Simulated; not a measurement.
# Single-point calculation of CH4AlI (charge −3)

CH4AlI, charge −3, multiplicity 2, computed with UKS B97/STO-3G.

Some settings of this run were made unusual or wrong on purpose. The geometry comes from this level: PBE0-D4/def2-TZVP. Figures and captions count atoms from 1; the log counts them from 0 in places.

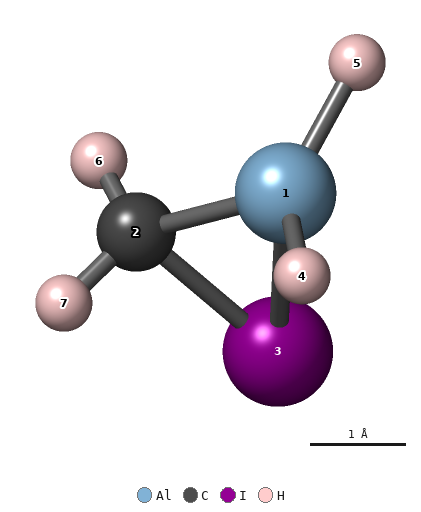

Figure 1. The structure as given in the input (ball-and-stick view, seen at a tilt; atoms are numbered from 1 in the order of the input). Sticks mark near contacts. Bond lengths as drawn: Al–C 2.05 Å, Al–H 1.54 to 1.60 Å, Al–I 2.87 Å, C–H 1.09 to 1.10 Å and C–I 2.23 Å.

## The input
```yaml
crystal:
  periodic: [false, false, false]
  atoms:
    - {symbol: Al, position_ang: [-0.816143, 0.113109, -0.745261]}
    - {symbol: C, position_ang: [0.881492, 0.151524, 0.403488]}
    - {symbol: I, position_ang: [-0.103939, -1.521464, 1.509257]}
    - {symbol: H, position_ang: [-0.806221, -0.732769, -2.031428]}
    - {symbol: H, position_ang: [-1.917362, 1.193870, -0.318522]}
    - {symbol: H, position_ang: [1.079641, 0.966492, 1.096234]}
    - {symbol: H, position_ang: [1.810472, -0.331264, 0.053600]}
basis:
  gaussian: {orbitals: STO-3G}
total_charge: -3
magnetization: {spin_polarized: true, initial_magnetization: 1}
hamiltonian: {xc: {name: B97}}
output: {forces: true}
```

Hardware: 2 threads of Intel Xeon, 11 GiB of memory available, shared host.

Run as:
```bash
dft run in.yaml --threads 2 --pin off --events-out ev --progress --plain --max-ram 4352MiB
```

## What the program printed
```
Functional definition: B97
  name "B97"
  cite "Becke, J. Chem. Phys. 107, 8554 (1997) doi:10.1063/1.475007"
  parameter cx = 0.1943
  parameter cx0 = 0.8094
  parameter cx1 = 0.5073
  parameter cx2 = 0.7481
  parameter css0 = 0.1737
  parameter css1 = 2.3487
  parameter css2 = -2.4868
  parameter cos0 = 0.9454
  parameter cos1 = 0.7471
  parameter cos2 = -4.5961
  exchange = spin_sum(e_x_unif_s*poly(b97_u_x, cx0, cx1, cx2)) + cx*exact_x
  correlation = spin_sum(e_c_pw_same_spin*poly(b97_u_same, css0, css1, css2))
      + integral(e_c_pw_opposite_spin*poly(b97_u_opposite, cos0, cos1, cos2))
506 factors; integrals over basis functions are off by at most 5.0e-5 eV
mean field evaluation 1: about -194014.2400 eV, gradient 3.5e1 eV
mean field evaluation 2: about -193930.8925 eV, gradient 9.1e1 eV
mean field evaluation 4: about -194033.4392 eV, gradient 1.1e1 eV
mean field evaluation 8: about -194035.0131 eV, gradient 2.9e0 eV
mean field evaluation 16: about -194035.0880 eV, gradient 3.2e-3 eV
mean field -194035.08801124 eV, -7130.6579627066 hartree, gradient 5.7e-5 eV, S^2 1.115482; 1 other end points of the search recorded, 0 dependent functions left out
the calculation of the forces begins
reference -194035.08802624 eV, -7130.6579632579 hartree; 40, 39 occupied and 5, 6 virtual orbitals, 506 factors
Total energy: -194035.08802624 eV, -7130.6579632579 hartree
Atom 0 at    -0.816143     0.113109    -0.745261 Å, force     1.700765     1.509934     0.961031 eV/Å
Atom 1 at     0.881492     0.151524     0.403488 Å, force     1.862278     7.436812    -7.256576 eV/Å
Atom 2 at    -0.103939    -1.521464     1.509257 Å, force    -4.944191   -11.991215     9.316106 eV/Å
Atom 3 at    -0.806221    -0.732769    -2.031428 Å, force    -0.038916    -1.322444    -3.207828 eV/Å
Atom 4 at    -1.917362     1.193870    -0.318522 Å, force    -1.749574     1.983278    -0.006064 eV/Å
Atom 5 at     1.079641     0.966492     1.096234 Å, force     1.593710     1.633181     0.422652 eV/Å
Atom 6 at     1.810472    -0.331264     0.053600 Å, force     1.575928     0.750455    -0.229321 eV/Å
Dipole moment:     0.265838    -1.975852     2.186809 e Å
```

## Outcome

| quantity | value |
| --- | --- |
| outcome | converged |
| total energy | −194035.0880 eV |
| ⟨S²⟩ | 1.115 |
| SCF solution under orbital rotations | stable |
| largest force (length of the vector) | 15.969 eV/Å |
| wall time | 2.4 s (CPU time 4.5 s) |
| peak memory | 0.35 GiB |

The input was spoiled on purpose: charge. The program still converged, but the numbers can't be taken as results for the intended system. ⟨S²⟩ is 1.12 against 0.75 for a pure state: the solution is spin-contaminated.
